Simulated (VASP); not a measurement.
# WS2 (Tungstenite): molecular dynamics, part 3 of 4

Aim: follow WS2 (Tungstenite) in time and read averages from the run. The start is a cell from a database of measured crystal structures.

VASP 6.6.1; LDA, no spin polarisation; plane waves and PAW (W, S).

So far. Step 2 (Relax the host): The run ended after 16 ionic steps, 0.096 eV below its first step, once forces and stress met EDIFFG = -0.02. Step 3 (Relax the host again, on a new basis): The start already met the threshold, so nothing moved.

The database entry behind the starting cell differs from later determinations by our own check (an axis about 1.4 % long against later determinations), so it need not match the best structure at ambient conditions.

**4. Molecular dynamics**

System of this step: WS2 (Tungstenite). The structure is hexagonal, space group P6_3/mmc (No. 194). The conventional cell has a = 3.123 Å, b = 3.123 Å, c = 12.133 Å, α = 90.00°, β = 90.00°, γ = 120.00°. Nearest to W lie 6 S at 2.39 Å. Nearest to S lie 3 W at 2.39 Å. Farther neighbours and most contacts between anions are not listed.

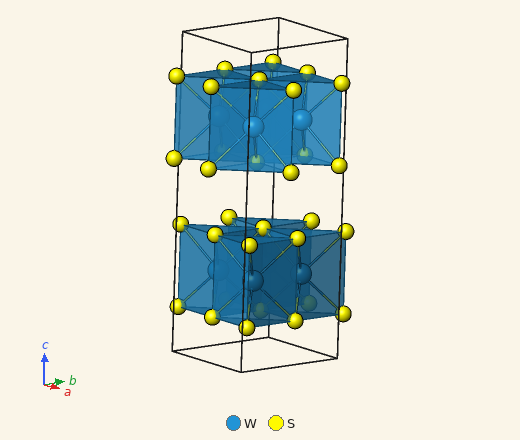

The cell of this step (tungsten blue, sulfur yellow). Some periodic images of atoms are drawn too.

Few k-points, a looser threshold and, at fixed cell, a modest cutoff make many steps affordable, at some cost in the accuracy of forces and more in that of pressure. The electronic smearing is set to the highest ionic temperature of the stage, and to no less than 300 K.

Contents of INCAR:

```
SYSTEM = WS2
PREC = Normal
ENCUT = 340
EDIFF = 1E-04
NELM = 120
ISMEAR = -1
SIGMA = 0.0431
LREAL = Auto
ALGO = VeryFast
GGA = CA
NBANDS = 96
LASPH = .TRUE.
LWAVE = .FALSE.
LCHARG = .FALSE.
NCORE = 4
IBRION = 0
NSW = 350
POTIM = 2
TEBEG = 500
TEEND = 500
ISYM = 0
ISIF = 3
NELMIN = 4
MAXMIX = 40
NBLOCK = 1
RANDOM_SEED = 392182 0 0
NWRITE = 1
MDALGO = 3
LANGEVIN_GAMMA = 10 10
LANGEVIN_GAMMA_L = 10
PMASS = 100
PSTRESS = 0
```

Contents of POSCAR:

```
WS2
1.0
    6.2457518250      0.0000000000      0.0000000000
   -3.1228759124      5.4089797460      0.0000000000
    0.0000000000      0.0000000000     12.1333677938
W S
8 16
Direct
    0.3333333334      0.1666666666      0.7500000000
    0.3333333334      0.6666666666      0.7500000000
    0.8333333334      0.1666666666      0.7500000000
    0.8333333334      0.6666666666      0.7500000000
    0.1666666666      0.3333333334      0.2500000000
    0.1666666667      0.8333333334      0.2500000000
    0.6666666667      0.3333333334      0.2500000000
    0.6666666667      0.8333333334      0.2500000000
    0.3333333334      0.1666666666      0.3788538124
    0.3333333334      0.6666666666      0.3788538124
    0.8333333334      0.1666666666      0.3788538124
    0.8333333334      0.6666666666      0.3788538124
    0.1666666666      0.3333333334      0.8788538124
    0.1666666667      0.8333333334      0.8788538124
    0.6666666667      0.3333333334      0.8788538124
    0.6666666667      0.8333333334      0.8788538124
    0.3333333334      0.1666666666      0.1211461876
    0.3333333334      0.6666666666      0.1211461876
    0.8333333334      0.1666666666      0.1211461876
    0.8333333334      0.6666666666      0.1211461876
    0.1666666666      0.3333333334      0.6211461876
    0.1666666667      0.8333333334      0.6211461876
    0.6666666667      0.3333333334      0.6211461876
    0.6666666667      0.8333333334      0.6211461876
```

Contents of KPOINTS:

```
Automatic mesh
0
Gamma
1 1 1
0 0 0
```

The projector-augmented-wave data sets are W and S (LDA family, release 64).

Started as:

```bash
> mpirun -np 4 vasp_gam
```

Output:

```text
[banner, memory and clock lines left out]
running    4 mpi-ranks, on    1 nodes
 distrk:  each k-point on    4 cores,    1 groups
 distr:  one band on    4 cores,    1 groups

 POSCAR found type information on POSCAR W S
 POSCAR found :  2 types and      24 ions
 LDA part: xc-table for (Slater(with rela. corr.)+CA(PZ))
 , standard interpolation
 POSCAR, INCAR and KPOINTS ok, starting setup
 FFT: planning ... GRIDC
 FFT: planning ... GRID_SOFT
 FFT: planning ... GRID
 WAVECAR not read
 prediction of wavefunctions initialized - no I/O
 entering main loop
       N       E                     dE             d eps       ncg     rms          rms(c)
RMM:   1     0.165674029207E+04    0.16567E+04   -0.41785E+04    96   0.857E+02
RMM:   2     0.479656922468E+03   -0.11771E+04   -0.11883E+04    96   0.239E+02
RMM:   3     0.104151431304E+03   -0.37551E+03   -0.41123E+03    96   0.125E+02
RMM:   4    -0.212782854806E+02   -0.12543E+03   -0.14138E+03    96   0.912E+01
RMM:   5    -0.109208955416E+03   -0.87931E+02   -0.70272E+02    96   0.542E+01
RMM:   6    -0.157792450452E+03   -0.48583E+02   -0.39281E+02    96   0.411E+01
RMM:   7    -0.185097475965E+03   -0.27305E+02   -0.23360E+02    96   0.272E+01
RMM:   8    -0.198459490892E+03   -0.13362E+02   -0.11994E+02    96   0.193E+01
RMM:   9    -0.211426617127E+03   -0.12967E+02   -0.12489E+02   228   0.131E+01
RMM:  10    -0.213222217311E+03   -0.17956E+01   -0.22059E+01   232   0.390E+00
RMM:  11    -0.213880817466E+03   -0.65860E+00   -0.61729E+00   238   0.138E+00
RMM:  12    -0.213926709018E+03   -0.45892E-01   -0.40644E-01   222   0.430E-01    0.852E+01
RMM:  13    -0.204150807537E+03    0.97759E+01   -0.49178E+01   334   0.128E+01    0.398E+01
RMM:  14    -0.202594858787E+03    0.15559E+01   -0.11452E+01   278   0.542E+00    0.154E+01
RMM:  15    -0.202078753690E+03    0.51611E+00   -0.17846E+00   216   0.281E+00    0.113E+00
RMM:  16    -0.202075499980E+03    0.32537E-02   -0.26509E-01   200   0.122E+00    0.114E+00
RMM:  17    -0.202076013527E+03   -0.51355E-03   -0.44140E-02   207   0.555E-01    0.514E-01
RMM:  18    -0.202077526261E+03   -0.15127E-02   -0.12406E-02   195   0.272E-01    0.350E-01
RMM:  19    -0.202076510306E+03    0.10160E-02   -0.46786E-03   201   0.169E-01    0.118E-01
RMM:  20    -0.202076656454E+03   -0.14615E-03   -0.21645E-03   205   0.815E-02    0.271E-02
RMM:  21    -0.202076657652E+03   -0.11982E-05   -0.21740E-04   129   0.338E-02
      1 T=   501. E= -.20032958E+03 F= -.20207666E+03 E0= -.20207666E+03  EK= 0.17471E+01 SP= 0.00E+00 SK= 0.00E+00
 bond charge predicted
       N       E                     dE             d eps       ncg     rms          rms(c)
RMM:   1    -0.202024187977E+03    0.52468E-01   -0.30043E+00   192   0.405E+00    0.140E+00
RMM:   2    -0.202060957068E+03   -0.36769E-01   -0.46155E-01   192   0.192E+00    0.381E-01
RMM:   3    -0.202071511031E+03   -0.10554E-01   -0.12089E-01   213   0.813E-01    0.580E-01
RMM:   4    -0.202074349229E+03   -0.28382E-02   -0.25974E-02   230   0.354E-01    0.653E-01
RMM:   5    -0.202075340756E+03   -0.99153E-03   -0.38780E-03   223   0.130E-01    0.698E-01
RMM:   6    -0.202076984415E+03   -0.16437E-02   -0.15500E-03   191   0.770E-02    0.698E-01
RMM:   7    -0.202089015548E+03   -0.12031E-01   -0.16903E-02   219   0.232E-01    0.912E-01
RMM:   8    -0.202080448875E+03    0.85667E-02   -0.40210E-03   192   0.143E-01    0.740E-01
RMM:   9    -0.202074905208E+03    0.55437E-02   -0.59767E-03   192   0.145E-01    0.550E-01
RMM:  10    -0.202074322406E+03    0.58280E-03   -0.12093E-03   189   0.844E-02    0.503E-01
RMM:  11    -0.202073874400E+03    0.44801E-03   -0.30769E-04   138   0.379E-02    0.477E-01
RMM:  12    -0.202072668849E+03    0.12056E-02   -0.77714E-04   182   0.494E-02    0.395E-01
RMM:  13    -0.202071086232E+03    0.15826E-02   -0.21856E-03   230   0.783E-02    0.256E-01
RMM:  14    -0.202070493814E+03    0.59242E-03   -0.67897E-04   185   0.489E-02    0.184E-01
RMM:  15    -0.202070252451E+03    0.24136E-03   -0.41771E-04   156   0.398E-02    0.139E-01
RMM:  16    -0.202070165357E+03    0.87094E-04   -0.16268E-04   121   0.283E-02
      2 T=   487. E= -.20037155E+03 F= -.20207017E+03 E0= -.20207017E+03  EK= 0.16986E+01 SP= 0.00E+00 SK= 0.00E+00
[... from here on, the cycles between the ionic steps are left out ...]
      6 T=   358. E= -.20048326E+03 F= -.20173187E+03 E0= -.20173187E+03  EK= 0.12486E+01 SP= 0.00E+00 SK= 0.00E+00
     11 T=   237. E= -.20033453E+03 F= -.20116178E+03 E0= -.20116178E+03  EK= 0.82725E+00 SP= 0.00E+00 SK= 0.00E+00
     16 T=   223. E= -.20020460E+03 F= -.20098430E+03 E0= -.20098430E+03  EK= 0.77969E+00 SP= 0.00E+00 SK= 0.00E+00
     21 T=   304. E= -.20006433E+03 F= -.20112528E+03 E0= -.20112528E+03  EK= 0.10610E+01 SP= 0.00E+00 SK= 0.00E+00
     26 T=   325. E= -.19999110E+03 F= -.20112413E+03 E0= -.20112413E+03  EK= 0.11330E+01 SP= 0.00E+00 SK= 0.00E+00
     32 T=   376. E= -.19988667E+03 F= -.20119852E+03 E0= -.20119852E+03  EK= 0.13118E+01 SP= 0.00E+00 SK= 0.00E+00
     37 T=   331. E= -.20010472E+03 F= -.20125931E+03 E0= -.20125931E+03  EK= 0.11546E+01 SP= 0.00E+00 SK= 0.00E+00
     42 T=   400. E= -.19974470E+03 F= -.20113905E+03 E0= -.20113905E+03  EK= 0.13943E+01 SP= 0.00E+00 SK= 0.00E+00
     47 T=   398. E= -.19957221E+03 F= -.20095984E+03 E0= -.20095984E+03  EK= 0.13876E+01 SP= 0.00E+00 SK= 0.00E+00
     52 T=   326. E= -.19981099E+03 F= -.20094960E+03 E0= -.20094960E+03  EK= 0.11386E+01 SP= 0.00E+00 SK= 0.00E+00
     57 T=   417. E= -.19970488E+03 F= -.20116005E+03 E0= -.20116005E+03  EK= 0.14552E+01 SP= 0.00E+00 SK= 0.00E+00
     62 T=   312. E= -.20005271E+03 F= -.20114194E+03 E0= -.20114194E+03  EK= 0.10892E+01 SP= 0.00E+00 SK= 0.00E+00
     68 T=   366. E= -.19997023E+03 F= -.20124588E+03 E0= -.20124588E+03  EK= 0.12757E+01 SP= 0.00E+00 SK= 0.00E+00
     74 T=   405. E= -.19997583E+03 F= -.20138945E+03 E0= -.20138945E+03  EK= 0.14136E+01 SP= 0.00E+00 SK= 0.00E+00
     79 T=   394. E= -.19983449E+03 F= -.20120834E+03 E0= -.20120834E+03  EK= 0.13738E+01 SP= 0.00E+00 SK= 0.00E+00
     84 T=   324. E= -.19990988E+03 F= -.20104065E+03 E0= -.20104065E+03  EK= 0.11308E+01 SP= 0.00E+00 SK= 0.00E+00
     89 T=   383. E= -.19987381E+03 F= -.20120985E+03 E0= -.20120985E+03  EK= 0.13360E+01 SP= 0.00E+00 SK= 0.00E+00
     95 T=   406. E= -.19993892E+03 F= -.20135760E+03 E0= -.20135760E+03  EK= 0.14187E+01 SP= 0.00E+00 SK= 0.00E+00
    100 T=   332. E= -.19993950E+03 F= -.20109960E+03 E0= -.20109960E+03  EK= 0.11601E+01 SP= 0.00E+00 SK= 0.00E+00
    105 T=   318. E= -.19984834E+03 F= -.20095929E+03 E0= -.20095929E+03  EK= 0.11109E+01 SP= 0.00E+00 SK= 0.00E+00
    110 T=   392. E= -.19968072E+03 F= -.20105001E+03 E0= -.20105001E+03  EK= 0.13693E+01 SP= 0.00E+00 SK= 0.00E+00
    115 T=   448. E= -.19943870E+03 F= -.20100343E+03 E0= -.20100343E+03  EK= 0.15647E+01 SP= 0.00E+00 SK= 0.00E+00
    120 T=   506. E= -.19913545E+03 F= -.20090227E+03 E0= -.20090227E+03  EK= 0.17668E+01 SP= 0.00E+00 SK= 0.00E+00
    125 T=   514. E= -.19912732E+03 F= -.20092081E+03 E0= -.20092081E+03  EK= 0.17935E+01 SP= 0.00E+00 SK= 0.00E+00
    130 T=   474. E= -.19916704E+03 F= -.20082206E+03 E0= -.20082206E+03  EK= 0.16550E+01 SP= 0.00E+00 SK= 0.00E+00
    135 T=   358. E= -.19925526E+03 F= -.20050443E+03 E0= -.20050443E+03  EK= 0.12492E+01 SP= 0.00E+00 SK= 0.00E+00
    140 T=   420. E= -.19896840E+03 F= -.20043507E+03 E0= -.20043507E+03  EK= 0.14667E+01 SP= 0.00E+00 SK= 0.00E+00
    145 T=   496. E= -.19894704E+03 F= -.20067942E+03 E0= -.20067942E+03  EK= 0.17324E+01 SP= 0.00E+00 SK= 0.00E+00
    150 T=   493. E= -.19878897E+03 F= -.20050991E+03 E0= -.20050991E+03  EK= 0.17209E+01 SP= 0.00E+00 SK= 0.00E+00
    155 T=   371. E= -.19878184E+03 F= -.20007807E+03 E0= -.20007807E+03  EK= 0.12962E+01 SP= 0.00E+00 SK= 0.00E+00
    160 T=   397. E= -.19867734E+03 F= -.20006192E+03 E0= -.20006192E+03  EK= 0.13846E+01 SP= 0.00E+00 SK= 0.00E+00
    165 T=   538. E= -.19850276E+03 F= -.20038101E+03 E0= -.20038101E+03  EK= 0.18782E+01 SP= 0.00E+00 SK= 0.00E+00
    170 T=   478. E= -.19874424E+03 F= -.20041286E+03 E0= -.20041286E+03  EK= 0.16686E+01 SP= 0.00E+00 SK= 0.00E+00
    175 T=   471. E= -.19862695E+03 F= -.20026993E+03 E0= -.20026993E+03  EK= 0.16430E+01 SP= 0.00E+00 SK= 0.00E+00
    180 T=   527. E= -.19845468E+03 F= -.20029427E+03 E0= -.20029427E+03  EK= 0.18396E+01 SP= 0.00E+00 SK= 0.00E+00
    185 T=   473. E= -.19858113E+03 F= -.20023242E+03 E0= -.20023242E+03  EK= 0.16513E+01 SP= 0.00E+00 SK= 0.00E+00
    190 T=   494. E= -.19872794E+03 F= -.20045282E+03 E0= -.20045282E+03  EK= 0.17249E+01 SP= 0.00E+00 SK= 0.00E+00
    195 T=   570. E= -.19880940E+03 F= -.20079972E+03 E0= -.20079972E+03  EK= 0.19903E+01 SP= 0.00E+00 SK= 0.00E+00
    200 T=   577. E= -.19874913E+03 F= -.20076361E+03 E0= -.20076361E+03  EK= 0.20145E+01 SP= 0.00E+00 SK= 0.00E+00
    205 T=   469. E= -.19853437E+03 F= -.20017232E+03 E0= -.20017232E+03  EK= 0.16380E+01 SP= 0.00E+00 SK= 0.00E+00
    210 T=   380. E= -.19850735E+03 F= -.19983524E+03 E0= -.19983524E+03  EK= 0.13279E+01 SP= 0.00E+00 SK= 0.00E+00
    216 T=   617. E= -.19832343E+03 F= -.20047660E+03 E0= -.20047660E+03  EK= 0.21532E+01 SP= 0.00E+00 SK= 0.00E+00
    221 T=   816. E= -.19821642E+03 F= -.20106371E+03 E0= -.20106371E+03  EK= 0.28473E+01 SP= 0.00E+00 SK= 0.00E+00
    226 T=   755. E= -.19823395E+03 F= -.20086732E+03 E0= -.20086732E+03  EK= 0.26334E+01 SP= 0.00E+00 SK= 0.00E+00
    231 T=   611. E= -.19819588E+03 F= -.20032714E+03 E0= -.20032714E+03  EK= 0.21313E+01 SP= 0.00E+00 SK= 0.00E+00
    236 T=   563. E= -.19824136E+03 F= -.20020708E+03 E0= -.20020708E+03  EK= 0.19657E+01 SP= 0.00E+00 SK= 0.00E+00
    241 T=   469. E= -.19871277E+03 F= -.20035101E+03 E0= -.20035101E+03  EK= 0.16382E+01 SP= 0.00E+00 SK= 0.00E+00
    246 T=   596. E= -.19850766E+03 F= -.20058879E+03 E0= -.20058879E+03  EK= 0.20811E+01 SP= 0.00E+00 SK= 0.00E+00
    251 T=   602. E= -.19858688E+03 F= -.20068892E+03 E0= -.20068892E+03  EK= 0.21020E+01 SP= 0.00E+00 SK= 0.00E+00
    256 T=   573. E= -.19846949E+03 F= -.20046953E+03 E0= -.20046953E+03  EK= 0.20000E+01 SP= 0.00E+00 SK= 0.00E+00
    261 T=   471. E= -.19856288E+03 F= -.20020664E+03 E0= -.20020664E+03  EK= 0.16438E+01 SP= 0.00E+00 SK= 0.00E+00
    266 T=   513. E= -.19864567E+03 F= -.20043769E+03 E0= -.20043769E+03  EK= 0.17920E+01 SP= 0.00E+00 SK= 0.00E+00
    271 T=   565. E= -.19869822E+03 F= -.20067045E+03 E0= -.20067045E+03  EK= 0.19722E+01 SP= 0.00E+00 SK= 0.00E+00
    276 T=   443. E= -.19895080E+03 F= -.20049619E+03 E0= -.20049619E+03  EK= 0.15454E+01 SP= 0.00E+00 SK= 0.00E+00
    281 T=   429. E= -.19894676E+03 F= -.20044270E+03 E0= -.20044270E+03  EK= 0.14959E+01 SP= 0.00E+00 SK= 0.00E+00
    286 T=   383. E= -.19920663E+03 F= -.20054219E+03 E0= -.20054219E+03  EK= 0.13356E+01 SP= 0.00E+00 SK= 0.00E+00
    291 T=   401. E= -.19926917E+03 F= -.20066998E+03 E0= -.20066998E+03  EK= 0.14008E+01 SP= 0.00E+00 SK= 0.00E+00
    296 T=   472. E= -.19913800E+03 F= -.20078659E+03 E0= -.20078659E+03  EK= 0.16486E+01 SP= 0.00E+00 SK= 0.00E+00
    301 T=   480. E= -.19890416E+03 F= -.20057784E+03 E0= -.20057784E+03  EK= 0.16737E+01 SP= 0.00E+00 SK= 0.00E+00
    306 T=   413. E= -.19880554E+03 F= -.20024811E+03 E0= -.20024811E+03  EK= 0.14426E+01 SP= 0.00E+00 SK= 0.00E+00
    311 T=   427. E= -.19871351E+03 F= -.20020340E+03 E0= -.20020340E+03  EK= 0.14899E+01 SP= 0.00E+00 SK= 0.00E+00
    316 T=   640. E= -.19845183E+03 F= -.20068413E+03 E0= -.20068413E+03  EK= 0.22323E+01 SP= 0.00E+00 SK= 0.00E+00
    321 T=   598. E= -.19867887E+03 F= -.20076670E+03 E0= -.20076670E+03  EK= 0.20878E+01 SP= 0.00E+00 SK= 0.00E+00
    326 T=   523. E= -.19877128E+03 F= -.20059605E+03 E0= -.20059605E+03  EK= 0.18248E+01 SP= 0.00E+00 SK= 0.00E+00
    331 T=   505. E= -.19882336E+03 F= -.20058502E+03 E0= -.20058502E+03  EK= 0.17617E+01 SP= 0.00E+00 SK= 0.00E+00
    336 T=   490. E= -.19894527E+03 F= -.20065656E+03 E0= -.20065656E+03  EK= 0.17113E+01 SP= 0.00E+00 SK= 0.00E+00
    341 T=   516. E= -.19882810E+03 F= -.20062862E+03 E0= -.20062862E+03  EK= 0.18005E+01 SP= 0.00E+00 SK= 0.00E+00
    346 T=   510. E= -.19878848E+03 F= -.20056912E+03 E0= -.20056912E+03  EK= 0.17806E+01 SP= 0.00E+00 SK= 0.00E+00
    349 T=   478. E= -.19877381E+03 F= -.20044081E+03 E0= -.20044081E+03  EK= 0.16670E+01 SP= 0.00E+00 SK= 0.00E+00
 bond charge predicted
 prediction of wavefunctions
       N       E                     dE             d eps       ncg     rms          rms(c)
RMM:   1    -0.200404009452E+03    0.36870E-01   -0.19447E-01   192   0.102E+00    0.322E-01
RMM:   2    -0.200405843254E+03   -0.18338E-02   -0.31044E-02   192   0.503E-01    0.217E-01
RMM:   3    -0.200405878296E+03   -0.35042E-04   -0.88340E-03   196   0.236E-01    0.143E-01
RMM:   4    -0.200405994578E+03   -0.11628E-03   -0.25404E-03   209   0.120E-01    0.120E-01
RMM:   5    -0.200405830893E+03    0.16369E-03   -0.60530E-04   175   0.587E-02    0.723E-02
RMM:   6    -0.200405907473E+03   -0.76580E-04   -0.73695E-04   174   0.540E-02
    350 T=   456. E= -.19881280E+03 F= -.20040591E+03 E0= -.20040591E+03  EK= 0.15931E+01 SP= 0.00E+00 SK= 0.00E+00
 bond charge predicted
 prediction of wavefunctions
 wavefunctions rotated
```

It took 16 min on 4 MPI ranks of AMD EPYC 7571, shared host; peak memory 0.41 GiB.

OUTCAR, selected parts (step 4):

```text
 Found      1 irreducible k-points:

   k-points           NKPTS =      1   k-points in BZ     NKDIM =      1   number of bands    NBANDS=     96

   dimension x,y,z NGX =    28 NGY =   28 NGZ =   56
   dimension x,y,z NGXF=    56 NGYF=   56 NGZF=  112

   ENCUT  =  340.0 eV  24.99 Ry    5.00 a.u.   9.39  9.39 18.24*2*pi/ulx,y,z

   NELECT =     144.0000    total number of electrons

 E-fermi :   6.4032

 k-point     1 :       0.0000    0.0000    0.0000
  band No.  band energies     occupation
    ...
     68       4.2545      2.00000
     69       4.3455      2.00000
     70       4.4227      2.00000
     71       4.4589      2.00000
     72       5.4263      2.00000
     73       7.4107      0.00000
     74       7.4395      0.00000
     75       7.5110      0.00000
     76       7.5747      0.00000
     77       7.6182      0.00000
    ...

  Total      -15.9160470      2.0595422     -4.3240858     -1.2495023     -7.8229037      2.8339599
  in kB      -56.6504484      7.3305884    -15.3908440     -4.4473899    -27.8442881     10.0869958
  external PRESSURE =     -21.5702346 kB  Pullay stress =       0.0000000 kB

  energy-cutoff  :      340.00
  volume of cell :      450.13
      direct lattice vectors                 reciprocal lattice vectors
     6.387698555 -0.069779811 -0.633789281     0.157544544  0.090958385  0.000000000
    -3.112942206  5.391774062  0.270469457     0.002038926  0.186644887  0.000000000
    -0.000000000 -0.000000000 13.152676213     0.007549686  0.000544886  0.076030154

 POSITION                                       TOTAL-FORCE (eV/Angst)
 -----------------------------------------------------------------------------------
      1.76092      0.98220      9.72223         0.103716     -1.118973     -0.685489
      0.21828      3.60580      9.75062         0.325410      0.117023      2.777537
      5.04182      0.98560      9.28258        -0.141300     -1.887915      1.660357
      3.45951      3.51783      9.35564        -0.406411      0.569957     -0.996702
     -0.19869      1.53358      3.45240        -0.186383      0.545817     -0.523324
     -1.74795      4.34059      3.60926         1.043306     -1.920638     -0.002734
      3.05258      1.45722      3.02904         0.187376      0.048856      2.095224
      1.44176      4.16291      3.24713        -0.019549     -0.482852     -0.389471
      1.58124      0.70875      4.79151         0.200500      0.785828      1.004699
      0.06350      3.47279      5.02101        -1.086611     -1.060865     -0.183508
      4.75271      0.55807      4.48103        -0.164761      0.396664      0.504516
      3.15776      3.36645      4.68564         0.468497     -0.865975     -0.302341
      0.34157      1.91723     11.49559         0.060095      0.050515     -1.458056
     -1.37310      4.47323     11.55032         1.183917      0.515187     -1.164543
      3.57212      1.85825     11.03153         0.132068     -0.368822     -0.298779
      2.19092      4.47839     11.14091        -1.338348      0.392135     -1.011121
      1.24178      0.67536      1.72710        -0.423014     -0.112046     -0.695654
     -0.41087      3.29156      1.82280         0.296010      0.442408      0.876234
      4.46778      0.40843      1.35732         0.247027      1.514106     -0.449091
      2.97555      3.27008      1.64179        -0.613914      0.806927     -2.056437
      0.05493      1.83726      8.19548         0.634308     -0.019062      0.037359
     -1.39033      4.52979      8.30921        -1.035540      0.573100      0.646487
      3.29255      1.64070      7.81331        -0.690197      0.873987      0.931939
      1.59700      4.48730      8.05573         1.208755      0.204891     -0.308396
 -----------------------------------------------------------------------------------
    total drift:                               -0.015043      0.000255      0.008709

  FREE ENERGIE OF THE ION-ELECTRON SYSTEM (eV)
  ---------------------------------------------------
  free  energy   TOTEN  =      -200.4059074726 eV

  energy  without entropy=     -200.4059074720  energy(sigma->0) =     -200.40590747

[... 3 further parts left out ...]
```

Under PSTRESS the energies of the steps are enthalpies, with the pressure-volume term. After so large a change of volume the plane waves of the start cell no longer fit, so the final stress carries a basis-set error.

[end of part 3 of 4]

[Lines on the potential files, build, host, timing and source positions are cut from VASP's logs without a mark.]

[Logs are printed without paths, hosts, clocks, repeated set-up lines and the standing remarks that a program may print on its own settings, such as how far it seeks lower states.]

[Hosts, paths, dates, database ids (printed as entryN), source tags and the programs' standing remarks are cut or masked in the printed files.]

[Runs that stopped without an error message from VASP are left out.]
